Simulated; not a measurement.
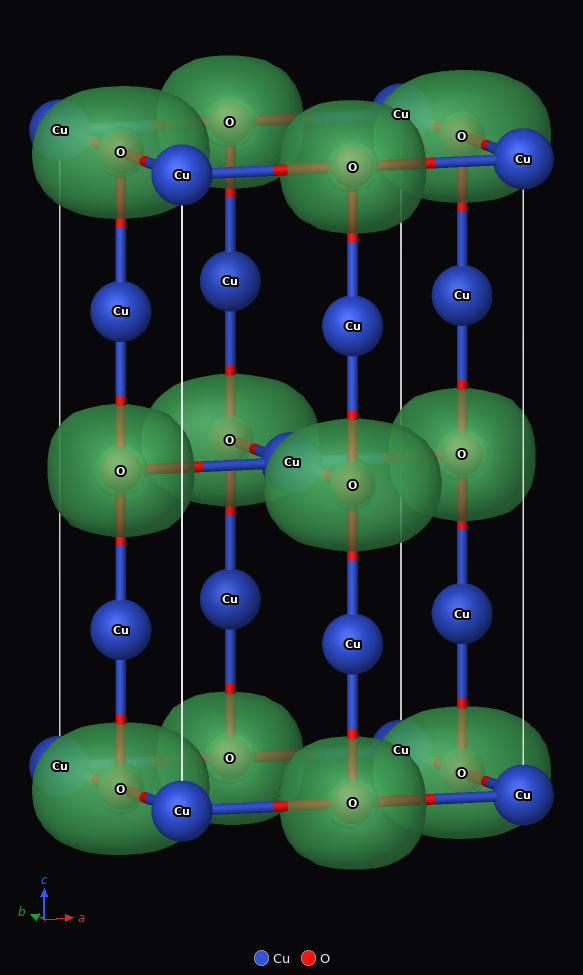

Figure. Cu₃O₂. Isosurface of the electron localisation function at 0.6 (green), seen slightly off an axis. Core shells and regions of very low density are left out. Sticks mark near contacts.

Space group I4/mmm; a point of a scan over the structure, not its minimum; a structure from a database of computed crystals, not necessarily the ambient phase; computed pressure about −3 GPa in this cell; computed without spin polarisation; PAW files of the earlier set (soft_1).

Computed with DFT PBE, scalar-relativistic, plane waves, PAW.

In a PAW calculation such maps are meaningful between the atoms, not at the nuclei.

```cif
data_structure
_symmetry_space_group_name_H-M 'P 1'
_symmetry_Int_Tables_number 1
_cell_length_a 4.1480
_cell_length_b 4.1480
_cell_length_c 7.3414
_cell_angle_alpha 90.000
_cell_angle_beta 90.000
_cell_angle_gamma 90.000
_cell_volume 126.32
loop_
_atom_site_label
_atom_site_type_symbol
_atom_site_fract_x
_atom_site_fract_y
_atom_site_fract_z
_atom_site_occupancy
Cu1 Cu 0.50000 0.00000 0.25000 1
Cu2 Cu 0.00000 0.50000 0.75000 1
Cu3 Cu 0.00000 0.50000 0.25000 1
Cu4 Cu 0.50000 0.00000 0.75000 1
Cu5 Cu 0.00000 0.00000 0.00000 1
Cu6 Cu 0.50000 0.50000 0.50000 1
O1 O 0.50000 0.00000 0.00000 1
O2 O 0.00000 0.50000 0.50000 1
O3 O 0.00000 0.50000 0.00000 1
O4 O 0.50000 0.00000 0.50000 1
```

**Identify the bonds, lone pairs and shells in this picture.**

The ELF exceeds this value in four regions wrapped around O (the valence shell of each), counted in one cell of 10 atoms. Regions shared between cells count once.

Values along the shortest contacts:
Cu–O (1.84 Å): the ELF peaks at about 0.80 in the valence shell of O, 0.6 Å from its nucleus, and is about 0.25 at the midpoint: no localised pair shows between them. Cu–O (2.07 Å): the ELF peaks at about 0.75 in the valence shell of O, 0.6 Å from its nucleus, and is about 0.20 at the midpoint (no shared electron pair shows on this line).

The PBE single point behind this (5 atoms in its input) needed 20 s (wall time) on 4 threads of Arm Neoverse V2, with a peak memory of 0.83 GiB. Command: `dft run input.yaml --threads 4 --pin off --max-ram 8192MiB --backend cpu --events-out ev --progress --plain --runs-dir out`. The host was shared, so the time is rough. The program was a development build.
